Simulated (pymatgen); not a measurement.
# Li₃Au seen with X-rays and with neutrons

Li₃Au, tetragonal, space group I4/mmm (No. 139), with a = 4.052 Å and c = 7.602 Å (computed by DFT). Both patterns were computed from this one structure by kinematic theory, for Cu Kα radiation (1.5418 Å) and neutrons of 1 Å (nuclear scattering alone). The axis Q = 4π sin θ/λ doesn’t depend on the wavelength, so lines of the same planes stand at the same place.

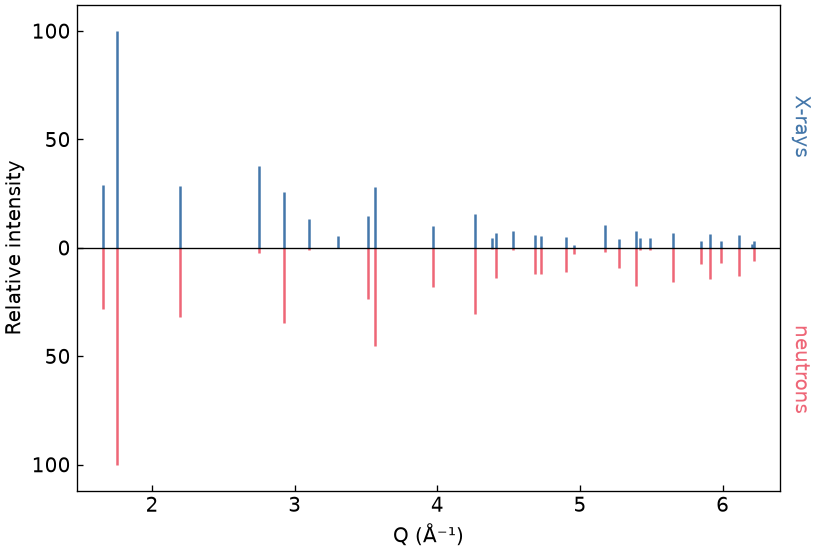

(101), at d = 3.576 Å, is the strongest line with both in the range shown. (112) goes from 38 % with X-rays to 2 % with neutrons. X-rays scatter from electrons, so Au with 79 of them outweighs Li with 3, and the atoms' scattering falls off towards high Q. Neutrons scatter from nuclei, without such a fall-off, and with scattering lengths that have nothing to do with the number of electrons: 7.6 fm for Au and −1.9 fm for Li. The negative sign of Li means a phase opposite to that of the other nuclei. The X-ray pattern was computed with the atoms at rest, the neutron pattern with B factors of 0.6 to 1.7 Å². Both patterns are scaled to their strongest line in the range shown; lines under about 0.5 % are missing. Whether Li₃Au takes this structure at room conditions isn't tested here.

What the underlying runs cost (pymatgen, Li3Au), all on 1 thread of Arm Neoverse N1, shared host:

| run | wall time |
| --- | --- |
| X-ray powder pattern | 1.9 s |
| neutron powder pattern | 1.9 s |
